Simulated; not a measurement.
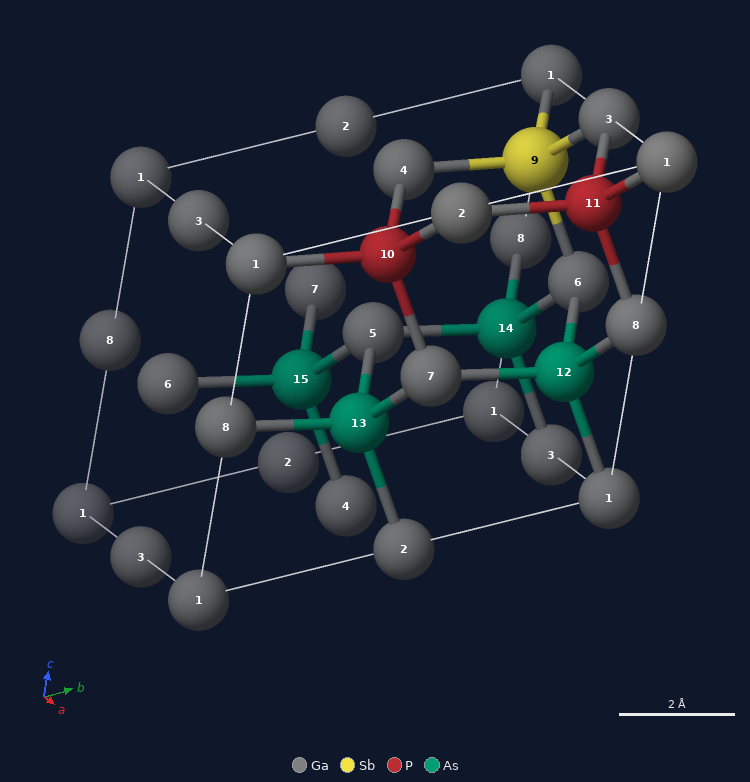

**Figure 1.** The starting structure (ball-and-stick view of the cell of the calculation, seen slightly off an axis; atoms are numbered from 1 in the order of the input). An atom can appear more than once, as a periodic image.

## Run report: Ga8SbAs4P2, geometry relaxation (part 1 of 3)

System: Ga8SbAs4P2 (defect cell, 15 atoms in the cell).
Method: DFT PBEsol, scalar-relativistic, plane waves, PAW, no spin polarisation.

The structure derives from a Materials Project entry. It belongs to a series of runs on one base structure; here: Sb after trading places with the vacancy, charge +0, atoms relaxed. Figures and captions count atoms from 1; the log counts them from 0 in places.

Input
```yaml
crystal:
  lattice:
    - [3.9221596229, 6.7933797423, 0.0]
    - [-3.9221596229, 6.7933797423, 0.0]
    - [0.0, 4.5289198282, 6.4086276836]
  atoms:
    - { symbol: Ga, position: [0.0024966169, 0.0024966169, 0.9925101493] }
    - { symbol: Ga, position: [0.0024966169, 0.5024966169, 0.9925101493] }
    - { symbol: Ga, position: [0.5024966169, 0.0024966169, 0.9925101493] }
    - { symbol: Ga, position: [0.5024966169, 0.5024966169, 0.9925101493] }
    - { symbol: Ga, position: [0.4974213616, 0.4974213616, 0.5077359151] }
    - { symbol: Ga, position: [0.4974213616, 0.9974213616, 0.5077359151] }
    - { symbol: Ga, position: [0.9974213616, 0.4974213616, 0.5077359151] }
    - { symbol: Ga, position: [0.9974213616, 0.9974213616, 0.5077359151] }
    - { symbol: Sb, position: [0.3748890519, -0.1251109481, 0.8753328442] }
    - { symbol: P, position: [0.8748890519, 0.3748890519, 0.8753328442] }
    - { symbol: P, position: [0.8748890519, 0.8748890519, 0.8753328442] }
    - { symbol: As, position: [0.8751929795, 0.8751929795, 0.3744210614] }
    - { symbol: As, position: [0.8751929795, 0.3751929795, 0.3744210614] }
    - { symbol: As, position: [0.3751929795, 0.8751929795, 0.3744210614] }
    - { symbol: As, position: [0.3751929795, 0.3751929795, 0.3744210614] }
basis:
  ecutwfc: 420
  xc_grid: 2
kpoints:
  mp_grid: { grid: [2, 2, 2], shift: [0.0, 0.0, 0.0] }
hamiltonian:
  xc: pbesol
scf:
  occupations: { method: gaussian, width: 0.02 }
output:
  forces: true
  stress: false
  eigenvalues: true
  write_density: true
  write_potential: true
  elf: true
  volumetric_format: npy
relax:
  adjacent_minimum: "off"
  f_tol: 0.02
  max_steps: 60
```

Command:
```bash
dft run input.yaml --threads 4 --pin off --max-ram 10240MiB --backend cpu --events-out ev --progress --plain --runs-dir out
```

What the program printed
```
Engine: dft, x86_64-unknown-linux-gnu
Pseudopotentials: kind: paw
Pseudopotential: Ga, paw, valence charge 13, recommended cutoff 420 eV (normal), Ga.paw
Pseudopotential: Sb, paw, valence charge 15, recommended cutoff 420 eV (normal), Sb.paw
Pseudopotential: P, paw, valence charge 5, recommended cutoff 420 eV (normal), P.paw
Pseudopotential: As, paw, valence charge 15, recommended cutoff 420 eV (normal), As.paw
Functional definition: PBEsol
  exchange = pbesol_x
  correlation = pbesol_c
Crystal: 15 atoms, lattice volume = 341.512 Å³
Basis set: ecut = 420 eV, 6621 PW (Γ), exchange–correlation on 108×108×108 points (8 copies of the dense FFT grid, shifted against one another)
Bands: 114, of which v1, the nominal top of the filled ones, is band 95 counted from 1 (94 counted from 0)
Symmetry: 2 space group operations
Space group: Cm (ITA 8), of the structure as read, at distance tolerance 7.0e-5 Å
k-points: 6 of 8
Non-local potential: Ga, projectors of the file, l = 0: 2, l = 1: 2, l = 2: 3, l = 3: 1
Non-local potential: Sb, projectors of the file, l = 0: 2, l = 1: 2, l = 2: 2, l = 3: 2
Non-local potential: P, projectors of the file, l = 0: 2, l = 1: 2, l = 2: 2
Non-local potential: As, projectors of the file, l = 0: 2, l = 1: 2, l = 2: 3, l = 3: 1
PAW form: soft (Blöchl's): semilocal exchange-correlation on the pseudo side does not see the compensation charge
PAW frozen core: Ga, regenerated for the run's functional, and the local potential with it (the file was generated under x = pbe(κ = 0.804, μ = 0.2195149727645171), c = pbe(β = 0.06672455060314922))
PAW frozen core: Sb, regenerated for the run's functional, and the local potential with it (the file was generated under x = pbe(κ = 0.804, μ = 0.2195149727645171), c = pbe(β = 0.06672455060314922))
PAW frozen core: P, regenerated for the run's functional, and the local potential with it (the file was generated under x = pbe(κ = 0.804, μ = 0.2195149727645171), c = pbe(β = 0.06672455060314922))
PAW frozen core: As, regenerated for the run's functional, and the local potential with it (the file was generated under x = pbe(κ = 0.804, μ = 0.2195149727645171), c = pbe(β = 0.06672455060314922))
PAW one-centre angular grid: Ga, 590 points (default); XC on 64 Gauss nodes
PAW one-centre angular grid: Sb, 590 points (default); XC on 64 Gauss nodes
PAW one-centre angular grid: P, 110 points (default); XC on 64 Gauss nodes
PAW one-centre angular grid: As, 590 points (default); XC on 64 Gauss nodes
Initial density: superposition of atomic densities (neutral atoms: chi_scale 0, normalization atom), corrected by the library's trained network
Initial wavefunctions: pseudopotential atomic-orbital guess
Functional: x = pbesol(κ = 0.804, μ = 0.12345679012345678), c = pbesol(β = 0.046)
SCF iter   1: F=—  HF=-57085.908544 eV  |F-HF|=—  |Δ(HF+E_count)|=         —  Δρ=2.92e-3  dr2=5.16e-2  ethr=1.77e-3  ⟨swp⟩=7.3  Hψ=2976  notcnv=0  defer=4
preconditioner: auto → LDOS  [metal: Δε(μ)=0.018 eV  Ē_g=14.337 eV  σ=0.020 eV  W_gap=0.47  n_scr=88 (ndim 8)  ℏωp=23.7 eV  f_vac=0.038  D(μ)=12.14/eV (n_scr^D=112)  β→1.0]
SCF iter   2: F=—  HF=-57085.899089 eV  |F-HF|=—  |Δ(HF+E_count)|=   9.46e-3  Δρ=2.11e-3  dr2=1.46e-2  ethr=2.73e-5  ⟨swp⟩=3.0  Hψ=1537  notcnv=0  defer=62
SCF iter   3: F=—  HF=-57085.892477 eV  |F-HF|=—  |Δ(HF+E_count)|=   6.61e-3  Δρ=1.01e-3  dr2=6.88e-3  ethr=7.71e-6  ⟨swp⟩=2.0  Hψ=1244  notcnv=0  defer=62
SCF iter   4: F=—  HF=-57085.890999 eV  |F-HF|=—  |Δ(HF+E_count)|=   1.48e-3  Δρ=4.41e-4  dr2=2.05e-3  ethr=3.64e-6  ⟨swp⟩=2.0  Hψ=986  notcnv=0  defer=62
SCF iter   5: F=—  HF=-57085.890845 eV  |F-HF|=—  |Δ(HF+E_count)|=   1.54e-4  Δρ=2.17e-4  dr2=3.42e-4  ethr=1.09e-6  ⟨swp⟩=2.0  Hψ=738  notcnv=0  defer=62
SCF iter   6: F=—  HF=-57085.890789 eV  |F-HF|=—  |Δ(HF+E_count)|=   5.66e-5  Δρ=8.93e-5  dr2=7.95e-5  ethr=1.81e-7  ⟨swp⟩=2.0  Hψ=1190  notcnv=0  defer=62
SCF iter   7: F=—  HF=-57085.890789 eV  |F-HF|=—  |Δ(HF+E_count)|=   2.90e-7  Δρ=5.15e-5  dr2=3.11e-5  ethr=4.21e-8  ⟨swp⟩=2.0  Hψ=716  notcnv=0  defer=62
SCF iter   8: F=-57085.890779 eV  HF=-57085.890786 eV  |F-HF|=7.68e-6  |Δ(HF+E_count)|=   2.39e-6  Δρ=2.74e-5  dr2=9.26e-6  ethr=5.29e-9  ⟨swp⟩=18.3  Hψ=6461  notcnv=0
SCF 1 converged in 8 iterations: F = -57085.890779 eV  dr2 = 9.26e-6
  greatest PAW one-centre occupation: 0.999 electrons in one spin orbital (limit 2), on the As atom at site 14 (counted from 0), in its partial waves of l = 2
relax step   1: F+E_penalty+E_count = -57085.89077875 eV  Δ(F+E_penalty+E_count) = +0.000e0 eV  max|allowed force component| = 2.689e0 eV/Å  Δτ_max = 0.0000 Å  (8 SCF iters, dr2 threshold 1.00e-5 eV, accepted)
Initial density: handed on by an earlier stage of this run
Initial wavefunctions: those handed on with the density
iter 1 solved again at ethr=2.28e-4 eV; its pass at ethr=3.10e-3 eV (dr2=4.31e-1 eV) is discarded
SCF iter   1: F=—  HF=-57086.883712 eV  |F-HF|=—  |Δ(HF+E_count)|=         —  Δρ=1.05e-2  dr2=4.33e-1  ethr=2.28e-4  ⟨swp⟩=2.0  Hψ=2306  notcnv=0  defer=64
preconditioner: auto → LDOS  [insulator: Δε(μ)=0.118 eV  Ē_g=14.344 eV  σ=0.020 eV  W_gap=0.50  n_scr=88 (ndim 8)  ℏωp=23.7 eV  f_vac=0.031  D(μ)=14.26/eV (n_scr^D=112)  ε∞_Penn≈3.7  β→1.0]
SCF iter   2: F=—  HF=-57086.828192 eV  |F-HF|=—  |Δ(HF+E_count)|=   5.55e-2  Δρ=4.49e-3  dr2=1.22e-1  ethr=2.28e-4  ⟨swp⟩=3.2  Hψ=1084  notcnv=0  defer=64
SCF iter   3: F=—  HF=-57086.812396 eV  |F-HF|=—  |Δ(HF+E_count)|=   1.58e-2  Δρ=2.48e-3  dr2=8.02e-2  ethr=6.45e-5  ⟨swp⟩=3.0  Hψ=1205  notcnv=0  defer=72
SCF iter   4: F=—  HF=-57086.802688 eV  |F-HF|=—  |Δ(HF+E_count)|=   9.71e-3  Δρ=1.72e-3  dr2=3.96e-2  ethr=4.24e-5  ⟨swp⟩=2.2  Hψ=988  notcnv=0  defer=72
SCF iter   5: F=—  HF=-57086.799845 eV  |F-HF|=—  |Δ(HF+E_count)|=   2.84e-3  Δρ=1.37e-3  dr2=1.74e-2  ethr=2.10e-5  ⟨swp⟩=2.0  Hψ=982  notcnv=0  defer=72
SCF iter   6: F=—  HF=-57086.797424 eV  |F-HF|=—  |Δ(HF+E_count)|=   2.42e-3  Δρ=8.19e-4  dr2=8.31e-3  ethr=9.19e-6  ⟨swp⟩=2.0  Hψ=1029  notcnv=0  defer=72
SCF iter   7: F=—  HF=-57086.797435 eV  |F-HF|=—  |Δ(HF+E_count)|=   1.03e-5  Δρ=7.31e-4  dr2=6.07e-3  ethr=4.40e-6  ⟨swp⟩=2.0  Hψ=899  notcnv=0  defer=72
SCF iter   8: F=—  HF=-57086.796594 eV  |F-HF|=—  |Δ(HF+E_count)|=   8.40e-4  Δρ=3.49e-4  dr2=1.42e-3  ethr=3.21e-6  ⟨swp⟩=2.0  Hψ=908  notcnv=0  defer=72
SCF iter   9: F=—  HF=-57086.796388 eV  |F-HF|=—  |Δ(HF+E_count)|=   2.07e-4  Δρ=2.24e-4  dr2=6.35e-4  ethr=7.50e-7  ⟨swp⟩=2.0  Hψ=699  notcnv=0  defer=72
SCF iter  10: F=—  HF=-57086.796315 eV  |F-HF|=—  |Δ(HF+E_count)|=   7.34e-5  Δρ=1.79e-4  dr2=3.57e-4  ethr=3.36e-7  ⟨swp⟩=2.0  Hψ=1029  notcnv=0  defer=72
SCF iter  11: F=—  HF=-57086.796263 eV  |F-HF|=—  |Δ(HF+E_count)|=   5.13e-5  Δρ=1.15e-4  dr2=1.47e-4  ethr=1.89e-7  ⟨swp⟩=2.0  Hψ=1028  notcnv=0  defer=72
SCF iter  12: F=-57086.796205 eV  HF=-57086.796247 eV  |F-HF|=4.24e-5  |Δ(HF+E_count)|=   1.61e-5  Δρ=7.00e-5  dr2=5.05e-5  ethr=5.29e-8  ⟨swp⟩=17.7  Hψ=6433  notcnv=0
SCF 2 converged in 12 iterations: F = -57086.796205 eV  dr2 = 5.05e-5
  greatest PAW one-centre occupation: 0.999 electrons in one spin orbital (limit 2), on the As atom at site 13 (counted from 0), in its partial waves of l = 2
relax step   2: F+E_penalty+E_count = -57086.79620481 eV  Δ(F+E_penalty+E_count) = -9.054e-1 eV  max|allowed force component| = 6.939e-1 eV/Å  Δτ_max = 0.1981 Å  (12 SCF iters, dr2 threshold 1.00e-4 eV, accepted)
SCF iter   1: F=—  HF=-57087.249768 eV  |F-HF|=—  |Δ(HF+E_count)|=         —  Δρ=8.92e-3  dr2=2.15e-1  ethr=2.12e-3  ⟨swp⟩=5.2  Hψ=1481  notcnv=0  defer=49
preconditioner: auto → LDOS  [insulator: Δε(μ)=0.125 eV  Ē_g=14.239 eV  σ=0.020 eV  W_gap=0.50  n_scr=88 (ndim 8)  ℏωp=23.7 eV  f_vac=0.028  D(μ)=14.11/eV (n_scr^D=112)  ε∞_Penn≈3.8  β→1.0]
SCF iter   2: F=—  HF=-57087.253903 eV  |F-HF|=—  |Δ(HF+E_count)|=   4.14e-3  Δρ=4.52e-3  dr2=2.14e-1  ethr=1.14e-4  ⟨swp⟩=3.5  Hψ=1340  notcnv=0  defer=75
SCF iter   3: F=—  HF=-57087.208942 eV  |F-HF|=—  |Δ(HF+E_count)|=   4.50e-2  Δρ=1.71e-3  dr2=4.01e-2  ethr=1.13e-4  ⟨swp⟩=3.3  Hψ=1015  notcnv=0  defer=75
SCF iter   4: F=—  HF=-57087.201573 eV  |F-HF|=—  |Δ(HF+E_count)|=   7.37e-3  Δρ=9.85e-4  dr2=1.07e-2  ethr=2.12e-5  ⟨swp⟩=3.0  Hψ=1082  notcnv=0  defer=75
SCF iter   5: F=—  HF=-57087.200303 eV  |F-HF|=—  |Δ(HF+E_count)|=   1.27e-3  Δρ=7.26e-4  dr2=5.82e-3  ethr=5.64e-6  ⟨swp⟩=2.0  Hψ=1059  notcnv=0  defer=75
SCF iter   6: F=—  HF=-57087.199228 eV  |F-HF|=—  |Δ(HF+E_count)|=   1.07e-3  Δρ=4.18e-4  dr2=1.77e-3  ethr=3.08e-6  ⟨swp⟩=2.0  Hψ=1050  notcnv=0  defer=75
SCF iter   7: F=—  HF=-57087.198863 eV  |F-HF|=—  |Δ(HF+E_count)|=   3.65e-4  Δρ=2.26e-4  dr2=4.92e-4  ethr=9.38e-7  ⟨swp⟩=2.0  Hψ=973  notcnv=0  defer=75
SCF iter   8: F=—  HF=-57087.198783 eV  |F-HF|=—  |Δ(HF+E_count)|=   7.99e-5  Δρ=1.36e-4  dr2=1.59e-4  ethr=2.60e-7  ⟨swp⟩=2.0  Hψ=955  notcnv=0  defer=75
SCF iter   9: F=—  HF=-57087.198754 eV  |F-HF|=—  |Δ(HF+E_count)|=   2.87e-5  Δρ=8.25e-5  dr2=5.73e-5  ethr=8.39e-8  ⟨swp⟩=2.0  Hψ=1026  notcnv=0  defer=75
SCF iter  10: F=-57087.198732 eV  HF=-57087.198739 eV  |F-HF|=7.55e-6  |Δ(HF+E_count)|=   1.47e-5  Δρ=3.52e-5  dr2=9.00e-6  ethr=1.59e-8  ⟨swp⟩=19.5  Hψ=7114  notcnv=0
SCF 3 converged in 10 iterations: F = -57087.198732 eV  dr2 = 9.00e-6
relax step   3: F+E_penalty+E_count = -57087.19873184 eV  Δ(F+E_penalty+E_count) = -4.025e-1 eV  max|allowed force component| = 4.207e-1 eV/Å  Δτ_max = 0.1955 Å  (10 SCF iters, dr2 threshold 3.01e-5 eV, accepted)
SCF iter   1: F=—  HF=-57087.338861 eV  |F-HF|=—  |Δ(HF+E_count)|=         —  Δρ=8.43e-3  dr2=1.57e-1  ethr=1.02e-3  ⟨swp⟩=5.5  Hψ=1582  notcnv=0  defer=52
preconditioner: auto → Resta (q_TF=auto, 2.472 Å⁻¹)  ε∞=3.8  [insulator: Δε(μ)=0.081 eV  Ē_g=14.185 eV  σ=0.020 eV  W_gap=1.00  n_scr=88 (ndim 8)  ℏωp=23.7 eV  f_vac=0.025  D(μ)=0.33/eV (n_scr^D=0)  ε∞_Penn≈3.8]
SCF iter   2: F=—  HF=-57087.305281 eV  |F-HF|=—  |Δ(HF+E_count)|=   3.36e-2  Δρ=4.07e-3  dr2=2.76e-2  ethr=8.32e-5  ⟨swp⟩=3.0  Hψ=953  notcnv=0  defer=72
preconditioner: auto → LDOS  [insulator: Δε(μ)=0.060 eV  Ē_g=14.163 eV  σ=0.020 eV  W_gap=0.96  n_scr=88 (ndim 8)  ℏωp=23.7 eV  f_vac=0.025  D(μ)=2.11/eV (n_scr^D=8)  ε∞_Penn≈3.8  β→1.0]
SCF iter   3: F=—  HF=-57087.303834 eV  |F-HF|=—  |Δ(HF+E_count)|=   1.45e-3  Δρ=1.01e-3  dr2=7.99e-3  ethr=1.46e-5  ⟨swp⟩=2.5  Hψ=1080  notcnv=0  defer=72
SCF iter   4: F=—  HF=-57087.300770 eV  |F-HF|=—  |Δ(HF+E_count)|=   3.06e-3  Δρ=2.66e-4  dr2=4.59e-4  ethr=4.23e-6  ⟨swp⟩=2.0  Hψ=1116  notcnv=0  defer=72
SCF iter   5: F=—  HF=-57087.300668 eV  |F-HF|=—  |Δ(HF+E_count)|=   1.02e-4  Δρ=9.80e-5  dr2=7.77e-5  ethr=2.43e-7  ⟨swp⟩=3.0  Hψ=1109  notcnv=0  defer=72
SCF iter   6: F=—  HF=-57087.300653 eV  |F-HF|=—  |Δ(HF+E_count)|=   1.51e-5  Δρ=3.44e-5  dr2=1.24e-5  ethr=4.11e-8  ⟨swp⟩=2.0  Hψ=1059  notcnv=0  defer=72
SCF iter   7: F=-57087.300648 eV  HF=-57087.300652 eV  |F-HF|=3.45e-6  |Δ(HF+E_count)|=   1.75e-6  Δρ=1.96e-5  dr2=3.97e-6  ethr=6.24e-9  ⟨swp⟩=18.7  Hψ=6704  notcnv=0
SCF 4 converged in 7 iterations: F = -57087.300648 eV  dr2 = 3.97e-6
relax step   4: F+E_penalty+E_count = -57087.30064808 eV  Δ(F+E_penalty+E_count) = -1.019e-1 eV  max|allowed force component| = 3.378e-1 eV/Å  Δτ_max = 0.1949 Å  (7 SCF iters, dr2 threshold 1.18e-5 eV, accepted)
SCF iter   1: F=—  HF=-57087.373362 eV  |F-HF|=—  |Δ(HF+E_count)|=         —  Δρ=4.45e-3  dr2=2.83e-2  ethr=2.31e-4  ⟨swp⟩=5.2  Hψ=1593  notcnv=0  defer=72
preconditioner: auto → Resta (q_TF=auto, 2.472 Å⁻¹)  ε∞=3.8  [insulator: Δε(μ)=0.066 eV  Ē_g=14.176 eV  σ=0.020 eV  W_gap=0.98  n_scr=88 (ndim 8)  ℏωp=23.7 eV  f_vac=0.023  D(μ)=1.26/eV (n_scr^D=0)  ε∞_Penn≈3.8]
SCF iter   2: F=—  HF=-57087.367497 eV  |F-HF|=—  |Δ(HF+E_count)|=   5.87e-3  Δρ=2.20e-3  dr2=5.88e-3  ethr=1.50e-5  ⟨swp⟩=2.0  Hψ=1254  notcnv=0  defer=72
SCF iter   3: F=—  HF=-57087.366846 eV  |F-HF|=—  |Δ(HF+E_count)|=   6.51e-4  Δρ=2.98e-4  dr2=2.43e-4  ethr=3.11e-6  ⟨swp⟩=2.0  Hψ=1072  notcnv=0  defer=72
SCF iter   4: F=—  HF=-57087.366860 eV  |F-HF|=—  |Δ(HF+E_count)|=   1.46e-5  Δρ=1.27e-4  dr2=4.80e-5  ethr=1.28e-7  ⟨swp⟩=2.0  Hψ=1145  notcnv=0  defer=72
SCF iter   5: F=-57087.366831 eV  HF=-57087.366832 eV  |F-HF|=6.88e-7  |Δ(HF+E_count)|=   2.84e-5  Δρ=3.52e-5  dr2=3.98e-6  ethr=2.22e-8  ⟨swp⟩=19.0  Hψ=7386  notcnv=0
SCF 5 converged in 5 iterations: F = -57087.366831 eV  dr2 = 3.98e-6
relax step   5: F+E_penalty+E_count = -57087.36683116 eV  Δ(F+E_penalty+E_count) = -6.618e-2 eV  max|allowed force component| = 2.152e-1 eV/Å  Δτ_max = 0.1020 Å  (5 SCF iters, dr2 threshold 4.19e-5 eV, accepted)
```

Time and hardware: a run of the PBEsol relaxation behind this (15 atoms in its input) took 64 s on 4 threads of Intel Xeon Platinum 8259CL (Skylake/Cascade Lake), with a peak memory of 1.3 GiB. The host was shared, and the program was a development build.
